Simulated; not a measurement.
# TiAl: biaxial against axial strain, part 2 of 2

Aim: for TiAl, map the energy over biaxial and axial strain.

DFT r2SCAN, scalar-relativistic, plane waves, PAW.

## (16) At p = -0.015, q = 0.030

input.yaml reads:

```yaml
crystal:
  lattice:
    - [2.8242532992, 0.0, 0.0]
    - [-1.4121266496, 2.4458751038, 0.0]
    - [0.0, 0.0, 4.81842549]
  atoms:
    - { symbol: Ti, position: [0.0, 0.0, 0.0] }
    - { symbol: Al, position: [0.3333333333, 0.6666666667, 0.5] }
basis:
  ecutwfc: 500
kpoints:
  mp_grid: { grid: [18, 18, 10] }
hamiltonian:
  xc: r2scan
scf:
  occupations: { method: gaussian, width: 0.15 }
output:
  forces: true
  stress: true
  eigenvalues: true
```

Run with:

```sh
$ dft run input.yaml --threads 1 --pin off --max-ram 2560MiB --backend cpu --events-out ev --progress --plain --runs-dir out
```

Standard output, cut to the lines that bear on the results:

```text
Warning: RAYON_NUM_THREADS=1 ignored (pool sized by the plan → 1); use --threads N
[...]
Pseudopotentials: kind: paw
Pseudopotential: Ti, paw, valence charge 12, recommended cutoff 500 eV (meta_gga), Ti.paw
Pseudopotential: Al, paw, valence charge 3, recommended cutoff 500 eV (meta_gga), Al.paw
Functional definition: r2SCAN
[...]
Crystal: 2 atoms, lattice volume = 33.285 Å³
[...]
  atom   1  Ti     0.00000000     0.00000000     0.00000000
  atom   2  Al     0.00000000    -0.00000000     0.00000000
[...]
--- Stress (GPa, compression-positive) ---
        1.696890       0.000000       0.000000
        0.000000       1.696890       0.000000
        0.000000       0.000000      -7.444337
  P = ⅓ Tr σ = -1.3502 GPa (-13.502 kbar)
--- Band table (eV; the first three rows and the last of 222) ---
  k-point 0: bands = ["-48.3968", "-23.6588", "-23.1810", "-23.1810", "0.9046", "7.8294", "8.0113", "11.9245", "11.9245", "13.6736", "13.6736", "14.1556"]
[...]
```

It took 34 s on 1 thread of Intel Xeon at 2.50GHz (Skylake/Cascade Lake), shared host; peak memory 0.54 GiB.

## (17) At p = 0.000, q = -0.015

input.yaml, as its differences from that of step 16:

```diff
@@ -2,5 +2,5 @@
   lattice:
-    - [2.8242532992, 0.0, 0.0]
-    - [-1.4121266496, 2.4458751038, 0.0]
-    - [0.0, 0.0, 4.81842549]
+    - [2.8672622327, 0.0, 0.0]
+    - [-1.4336311163, 2.4831219328, 0.0]
+    - [0.0, 0.0, 4.607911755]
   atoms:
```

Run with:

```sh
$ dft run input.yaml --threads 1 --pin off --max-ram 2560MiB --backend cpu --events-out ev --progress --plain --runs-dir out
```

Standard output, cut to the lines that bear on the results:

```text
[...]
SCF converged after 6 iterations
Free energy (F): -3045.341563 eV
[...]
E sigma→0 (E₀):  -3045.328629 eV
Entropy (-TS):   -0.025868 eV (-12.934 meV/atom)
Fermi energy:    10.604636 eV
[...]
--- Forces (eV/Å), atoms counted from 1 ---
  atom   1  Ti    -0.00000000     0.00000000     0.00000000
  atom   2  Al     0.00000000     0.00000000     0.00000000
[...]
--- Stress (GPa, compression-positive) ---
        0.553531       0.000000       0.000000
       -0.000000       0.553531       0.000000
        0.000000       0.000000       1.371123
  P = ⅓ Tr σ = 0.8261 GPa (8.261 kbar)
--- Band table (eV; the first three rows and the last of 222) ---
  k-point 0: bands = ["-48.2462", "-23.5132", "-23.0808", "-23.0808", "1.1028", "8.2198", "8.6390", "12.0424", "12.0424", "13.6656", "13.6656", "15.0848"]
[...]
```

Wall time 26 s (1 thread of Intel Xeon at 2.50GHz (Skylake/Cascade Lake), shared host); peak memory 0.53 GiB.

## (18) At p = 0.000, q = 0.015

input.yaml, as its differences from that of step 17:

```diff
@@ -4,3 +4,3 @@
     - [-1.4336311163, 2.4831219328, 0.0]
-    - [0.0, 0.0, 4.607911755]
+    - [0.0, 0.0, 4.748254245]
   atoms:
@@ -20 +20,5 @@
   eigenvalues: true
+  write_density: true
+  write_potential: true
+  elf: true
+  volumetric_format: npy
```

Run with:

```sh
$ dft run input.yaml --threads 1 --pin off --max-ram 2560MiB --backend cpu --events-out ev --progress --plain --runs-dir out
```

Standard output, cut to the lines that bear on the results:

```text
[...]
SCF converged after 7 iterations
Free energy (F): -3045.327559 eV
[...]
E sigma→0 (E₀):  -3045.315085 eV
Entropy (-TS):   -0.024949 eV (-12.474 meV/atom)
Fermi energy:    10.246787 eV
[...]
--- Forces (eV/Å), atoms counted from 1 ---
  atom   1  Ti    -0.00000000     0.00000000     0.00000000
  atom   2  Al     0.00000000    -0.00000000     0.00000000
[...]
--- Stress (GPa, compression-positive) ---
       -1.397874      -0.000000       0.000000
       -0.000000      -1.397874       0.000000
        0.000000       0.000000      -5.668188
  P = ⅓ Tr σ = -2.8213 GPa (-28.213 kbar)
--- Band table (eV; the first three rows and the last of 222) ---
  k-point 0: bands = ["-48.6689", "-23.9266", "-23.4992", "-23.4992", "0.8254", "7.7579", "8.0409", "11.6630", "11.6630", "13.2994", "13.2994", "14.2092"]
[...]
```

It took 38 s on 1 thread of Intel Xeon at 2.50GHz (Skylake/Cascade Lake), shared host; peak memory 0.53 GiB.

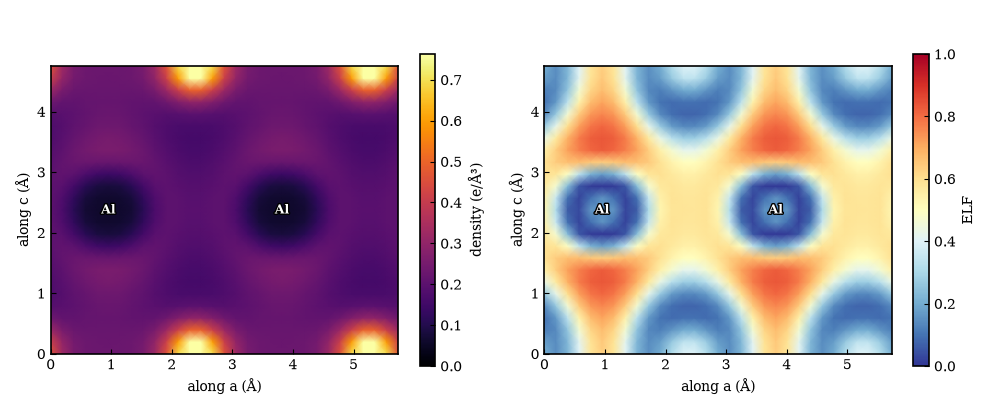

Density (left) and ELF (right) in a lattice plane of the grid's cell (edges 2.87 and 4.75 Å, at 0.667 of the third edge), which holds Al. Only atoms in the plane are labelled; the density scale stops at 0.76 e/Å³. Both are smooth fields of the valence electrons: close to the nuclei they are not physical.

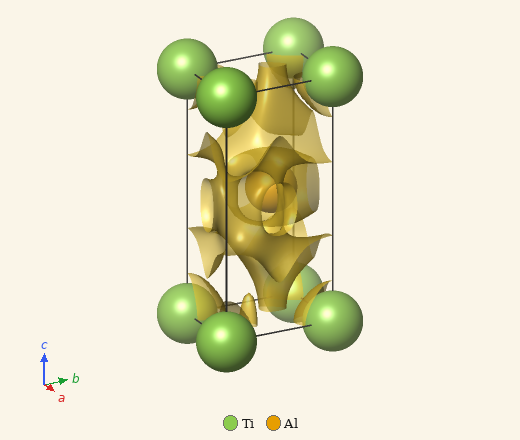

Surface of ELF = 0.53, drawn in one cell.

Outside the cores ELF peaks at 0.83 beside Al, off the lines to its neighbours, 1.2 Å from Al; 0.59 between the atoms, 1.7 Å from Ti.

## (19) Point p = 0.015, q = -0.030

input.yaml, as its differences from that of step 18:

```diff
@@ -2,5 +2,5 @@
   lattice:
-    - [2.8672622327, 0.0, 0.0]
-    - [-1.4336311163, 2.4831219328, 0.0]
-    - [0.0, 0.0, 4.748254245]
+    - [2.9102711662, 0.0, 0.0]
+    - [-1.4551355831, 2.5203687618, 0.0]
+    - [0.0, 0.0, 4.53774051]
   atoms:
```

Run with:

```sh
$ dft run input.yaml --threads 1 --pin off --max-ram 2560MiB --backend cpu --events-out ev --progress --plain --runs-dir out
```

Standard output, cut to the lines that bear on the results:

```text
Warning: RAYON_NUM_THREADS=1 ignored (pool sized by the plan → 1); use --threads N
[...]
[... 4 set-up lines as earlier in the session ...]
[...]
Crystal: 2 atoms, lattice volume = 33.284 Å³
[...]
  atom   1  Ti    -0.00000000     0.00000000     0.00000000
  atom   2  Al     0.00000000     0.00000000     0.00000000
[...]
--- Stress (GPa, compression-positive) ---
       -1.932383       0.000000       0.000000
        0.000000      -1.932383       0.000000
        0.000000       0.000000       2.844694
  P = ⅓ Tr σ = -0.3400 GPa (-3.400 kbar)
--- Band table (eV; the first three rows and the last of 222) ---
  k-point 0: bands = ["-48.5107", "-23.7785", "-23.3823", "-23.3823", "1.0251", "8.1554", "8.7051", "11.7866", "11.7866", "13.2989", "13.2989", "15.1584"]
[...]
```

Wall time 36 s (1 thread of Intel Xeon at 2.50GHz (Skylake/Cascade Lake), shared host); peak memory 0.53 GiB.

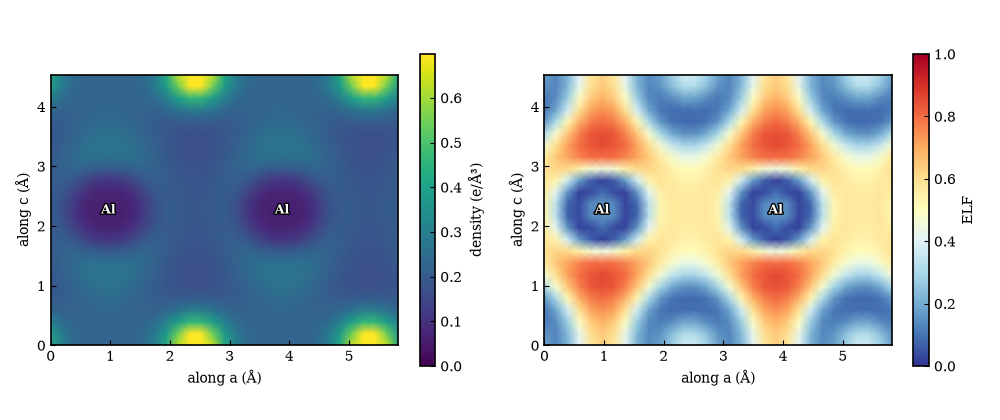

Density (left) and ELF (right) in a lattice plane of the grid's cell (edges 2.91 and 4.54 Å, at 0.667 of the third edge), which holds Al. Only atoms in the plane are labelled; the density scale stops at 0.70 e/Å³. Both are smooth fields of the valence electrons: close to the nuclei they are not physical.

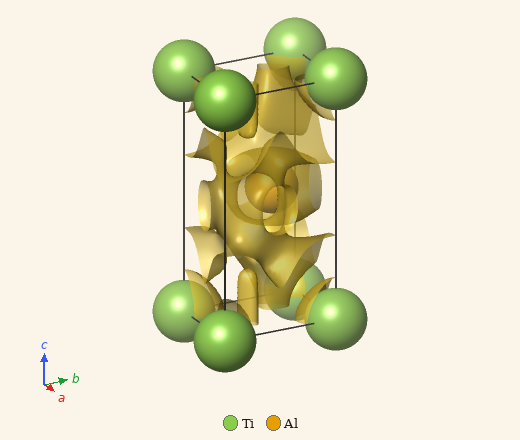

Surface of ELF = 0.51, drawn in one cell.

Maxima of ELF outside the ion cores: 0.86 beside Al, off the lines to its neighbours, 1.1 Å from Al; 0.57 between the atoms, 1.7 Å from Ti.

## (20) p = 0.015, q = 0.000

input.yaml, as its differences from that of step 19:

```diff
@@ -4,3 +4,3 @@
     - [-1.4551355831, 2.5203687618, 0.0]
-    - [0.0, 0.0, 4.53774051]
+    - [0.0, 0.0, 4.678083]
   atoms:
@@ -20,5 +20 @@
   eigenvalues: true
-  write_density: true
-  write_potential: true
-  elf: true
-  volumetric_format: npy
```

Run with:

```sh
$ dft run input.yaml --threads 1 --pin off --max-ram 2560MiB --backend cpu --events-out ev --progress --plain --runs-dir out
```

Standard output, cut to the lines that bear on the results:

```text
[...]
SCF converged after 7 iterations
Free energy (F): -3045.325739 eV
[...]
E sigma→0 (E₀):  -3045.312364 eV
Entropy (-TS):   -0.026748 eV (-13.374 meV/atom)
Fermi energy:    10.033469 eV
[...]
--- Forces (eV/Å), atoms counted from 1 ---
  atom   1  Ti     0.00000000     0.00000000     0.00000000
  atom   2  Al     0.00000000    -0.00000000     0.00000000
[...]
--- Stress (GPa, compression-positive) ---
       -3.972922       0.000000       0.000000
        0.000000      -3.972922       0.000000
        0.000000       0.000000      -4.106471
  P = ⅓ Tr σ = -4.0174 GPa (-40.174 kbar)
--- Band table (eV; the first three rows and the last of 222) ---
  k-point 0: bands = ["-48.9333", "-24.1885", "-23.8020", "-23.8020", "0.7496", "7.6981", "8.0868", "11.4101", "11.4101", "12.9381", "12.9381", "14.2675"]
[...]
```

It took 27 s on 1 thread of Intel Xeon at 2.50GHz (Skylake/Cascade Lake), shared host; peak memory 0.53 GiB.

## (21) At p = 0.015, q = 0.030

input.yaml, as its differences from that of step 20:

```diff
@@ -4,3 +4,3 @@
     - [-1.4551355831, 2.5203687618, 0.0]
-    - [0.0, 0.0, 4.678083]
+    - [0.0, 0.0, 4.81842549]
   atoms:
```

Run with:

```sh
$ dft run input.yaml --threads 1 --pin off --max-ram 2560MiB --backend cpu --events-out ev --progress --plain --runs-dir out
```

Standard output, cut to the lines that bear on the results:

```text
[...]
SCF converged after 7 iterations
Free energy (F): -3045.279826 eV
[...]
E sigma→0 (E₀):  -3045.266845 eV
Entropy (-TS):   -0.025963 eV (-12.981 meV/atom)
Fermi energy:    9.692703 eV
[...]
--- Forces (eV/Å), atoms counted from 1 ---
  atom   1  Ti     0.00000000     0.00000000     0.00000000
  atom   2  Al     0.00000000    -0.00000000     0.00000000
[...]
--- Stress (GPa, compression-positive) ---
       -5.502360       0.000000       0.000000
        0.000000      -5.502360       0.000000
        0.000000       0.000000     -10.011923
  P = ⅓ Tr σ = -7.0055 GPa (-70.055 kbar)
--- Band table (eV; the first three rows and the last of 222) ---
  k-point 0: bands = ["-49.3341", "-24.5821", "-24.1987", "-24.1987", "0.4902", "7.2504", "7.5275", "11.0486", "11.0486", "12.5893", "12.5893", "13.4416"]
[...]
```

Wall time 29 s (1 thread of Intel Xeon at 2.50GHz (Skylake/Cascade Lake), shared host); peak memory 0.55 GiB.

## (22) p = 0.030, q = -0.015

input.yaml, as its differences from that of step 21:

```diff
@@ -2,5 +2,5 @@
   lattice:
-    - [2.9102711662, 0.0, 0.0]
-    - [-1.4551355831, 2.5203687618, 0.0]
-    - [0.0, 0.0, 4.81842549]
+    - [2.9532800997, 0.0, 0.0]
+    - [-1.4766400498, 2.5576155908, 0.0]
+    - [0.0, 0.0, 4.607911755]
   atoms:
```

Run with:

```sh
$ dft run input.yaml --threads 1 --pin off --max-ram 2560MiB --backend cpu --events-out ev --progress --plain --runs-dir out
```

Standard output, cut to the lines that bear on the results:

```text
[...]
SCF converged after 7 iterations
Free energy (F): -3045.304629 eV
[...]
E sigma→0 (E₀):  -3045.290525 eV
Entropy (-TS):   -0.028208 eV (-14.104 meV/atom)
Fermi energy:    9.838605 eV
[...]
--- Forces (eV/Å), atoms counted from 1 ---
  atom   1  Ti    -0.00000000    -0.00000000     0.00000000
  atom   2  Al     0.00000000     0.00000000     0.00000000
[...]
--- Stress (GPa, compression-positive) ---
       -6.125801      -0.000000       0.000000
       -0.000000      -6.125801       0.000000
        0.000000       0.000000      -2.715633
  P = ⅓ Tr σ = -4.9891 GPa (-49.891 kbar)
--- Band table (eV; the first three rows and the last of 222) ---
  k-point 0: bands = ["-49.1872", "-24.4422", "-24.0877", "-24.0877", "0.6771", "7.6481", "8.1494", "11.1668", "11.1668", "12.5911", "12.5911", "14.3327"]
[...]
```

Wall time 30 s (1 thread of Intel Xeon at 2.50GHz (Skylake/Cascade Lake), shared host); peak memory 0.54 GiB.

## (23) p = 0.030, q = 0.015

input.yaml, as its differences from that of step 22:

```diff
@@ -4,3 +4,3 @@
     - [-1.4766400498, 2.5576155908, 0.0]
-    - [0.0, 0.0, 4.607911755]
+    - [0.0, 0.0, 4.748254245]
   atoms:
```

Run with:

```sh
$ dft run input.yaml --threads 1 --pin off --max-ram 2560MiB --backend cpu --events-out ev --progress --plain --runs-dir out
```

Standard output, cut to the lines that bear on the results:

```text
[...]
SCF converged after 7 iterations
Free energy (F): -3045.266754 eV
[...]
E sigma→0 (E₀):  -3045.252950 eV
Entropy (-TS):   -0.027607 eV (-13.803 meV/atom)
Fermi energy:    9.492734 eV
[...]
--- Forces (eV/Å), atoms counted from 1 ---
  atom   1  Ti    -0.00000000     0.00000000     0.00000000
  atom   2  Al    -0.00000000    -0.00000000    -0.00000000
[...]
--- Stress (GPa, compression-positive) ---
       -7.724141      -0.000000       0.000000
        0.000000      -7.724141       0.000000
        0.000000       0.000000      -8.577512
  P = ⅓ Tr σ = -8.0086 GPa (-80.086 kbar)
--- Band table (eV; the first three rows and the last of 222) ---
  k-point 0: bands = ["-49.5881", "-24.8327", "-24.4860", "-24.4860", "0.4197", "7.2046", "7.5711", "10.8077", "10.8077", "12.2473", "12.2473", "13.4912"]
[...]
```

Wall time 32 s (1 thread of Intel Xeon at 2.50GHz (Skylake/Cascade Lake), shared host); peak memory 0.55 GiB.

## (24) p = -0.015, q = -0.015

input.yaml, as its differences from that of step 23:

```diff
@@ -2,5 +2,5 @@
   lattice:
-    - [2.9532800997, 0.0, 0.0]
-    - [-1.4766400498, 2.5576155908, 0.0]
-    - [0.0, 0.0, 4.748254245]
+    - [2.8242532992, 0.0, 0.0]
+    - [-1.4121266496, 2.4458751038, 0.0]
+    - [0.0, 0.0, 4.607911755]
   atoms:
@@ -20 +20,5 @@
   eigenvalues: true
+  write_density: true
+  write_potential: true
+  elf: true
+  volumetric_format: npy
```

Run with:

```sh
$ dft run input.yaml --threads 1 --pin off --max-ram 2560MiB --backend cpu --events-out ev --progress --plain --runs-dir out
```

Standard output, cut to the lines that bear on the results:

```text
[...]
SCF converged after 7 iterations
Free energy (F): -3045.325982 eV
[...]
E sigma→0 (E₀):  -3045.313713 eV
Entropy (-TS):   -0.024537 eV (-12.269 meV/atom)
Fermi energy:    11.017501 eV
[...]
--- Forces (eV/Å), atoms counted from 1 ---
  atom   1  Ti     0.00000000     0.00000000     0.00000000
  atom   2  Al     0.00000000     0.00000000     0.00000000
[...]
--- Stress (GPa, compression-positive) ---
        4.661765       0.000000       0.000000
        0.000000       4.661765       0.000000
        0.000000       0.000000       3.686125
  P = ⅓ Tr σ = 4.3366 GPa (43.366 kbar)
--- Band table (eV; the first three rows and the last of 222) ---
  k-point 0: bands = ["-47.7517", "-23.0254", "-22.5438", "-22.5438", "1.3303", "8.5327", "8.9025", "12.5056", "12.5056", "14.2380", "14.2380", "15.4722"]
[...]
```

Wall time 37 s (1 thread of Intel Xeon at 2.50GHz (Skylake/Cascade Lake), shared host); peak memory 0.52 GiB.

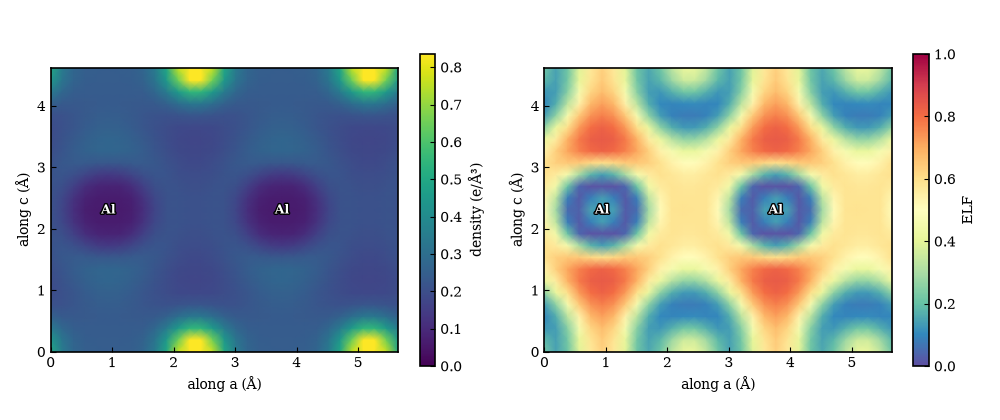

Density (left) and ELF (right) in a lattice plane of the grid's cell (edges 2.82 and 4.61 Å, at 0.667 of the third edge), which holds Al. Only atoms in the plane are labelled; the density scale stops at 0.84 e/Å³. Both are smooth fields of the valence electrons: close to the nuclei they are not physical.

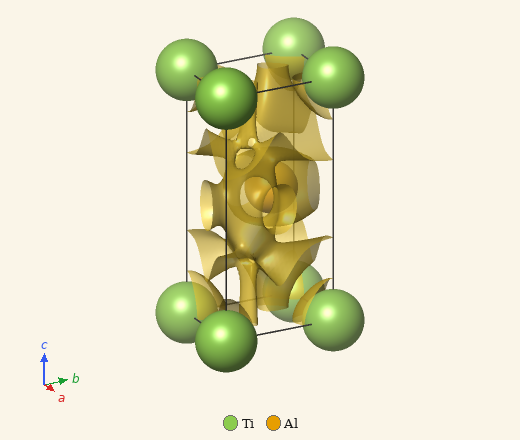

Surface of ELF = 0.50, drawn in one cell.

The highest ELF values outside the cores: 0.84 beside Al, off the lines to its neighbours, 1.2 Å from Al; 0.56 between the atoms, 1.6 Å from Ti.

## (25) All points together

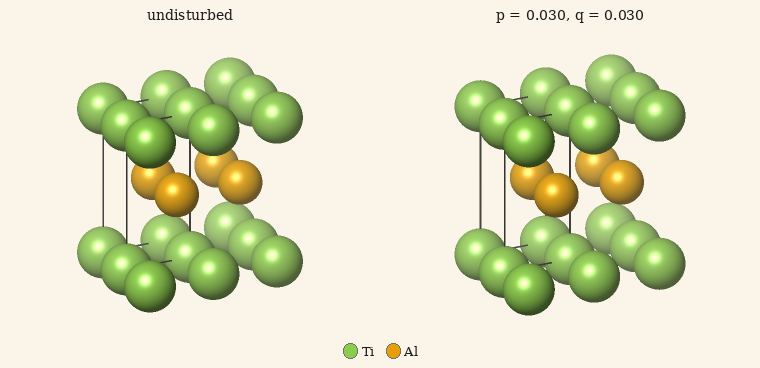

The undisturbed cell and the costliest point of the scan, at one scale, with neighbouring cells.

Energy above the undisturbed cell in meV/atom; points alike by symmetry are filled in, and a dash was not computed:

| p \ q | -0.030 | -0.015 | 0.000 | 0.015 | 0.030 |
| --- | --- | --- | --- | --- | --- |
| -0.030 | 40.4 | 27.9 | 22.1 | 22.6 | 28.8 |
| -0.015 | 15.8 | 7.0 | 4.5 | – | 16.6 |
| 0.000 | 4.4 | -0.8 | 0.0 | 6.2 | 17.5 |
| 0.015 | 4.8 | – | 7.2 | – | 30.1 |
| 0.030 | 15.9 | 17.7 | 24.8 | 36.6 | 53.0 |

Pressure in GPa:

| p \ q | -0.030 | -0.015 | 0.000 | 0.015 | 0.030 |
| --- | --- | --- | --- | --- | --- |
| -0.030 | 10.8 | 8.3 | 6.0 | 4.0 | 2.1 |
| -0.015 | 6.6 | 4.3 | 2.2 | – | -1.4 |
| 0.000 | 2.9 | 0.8 | -1.1 | -2.8 | -4.4 |
| 0.015 | -0.3 | – | -4.0 | – | -7.0 |
| 0.030 | -3.2 | -5.0 | -6.6 | -8.0 | -9.3 |

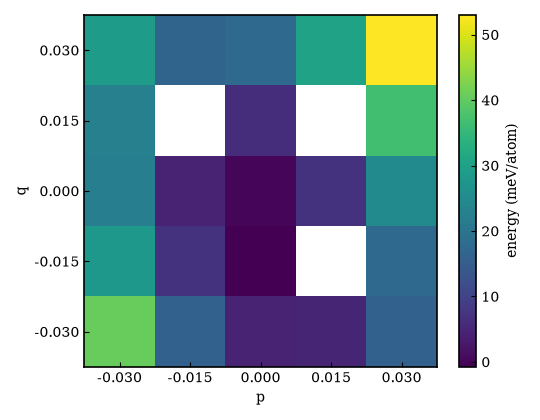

The energy map; blank cells were not computed.

## (26) Summary of results

What follows sums up all 2 parts.

| quantity | value |
| --- | --- |
| highest point | 53.0 meV/atom at (p, q) = (0.030, 0.030) |
| lowest point away from the origin | -0.8 meV/atom at (0.000, -0.015) |

**Reading.** Of the points run, the lowest is (0.000, -0.015), 0.8 meV/atom below the undisturbed cell, which was taken as given and not relaxed at this level. At |p| = |q| = 0.030, points where p and q have the same sign cost 46.7 meV/atom on average, those of opposite sign 22.4: stretching in the plane is cheaper with a contraction along z.
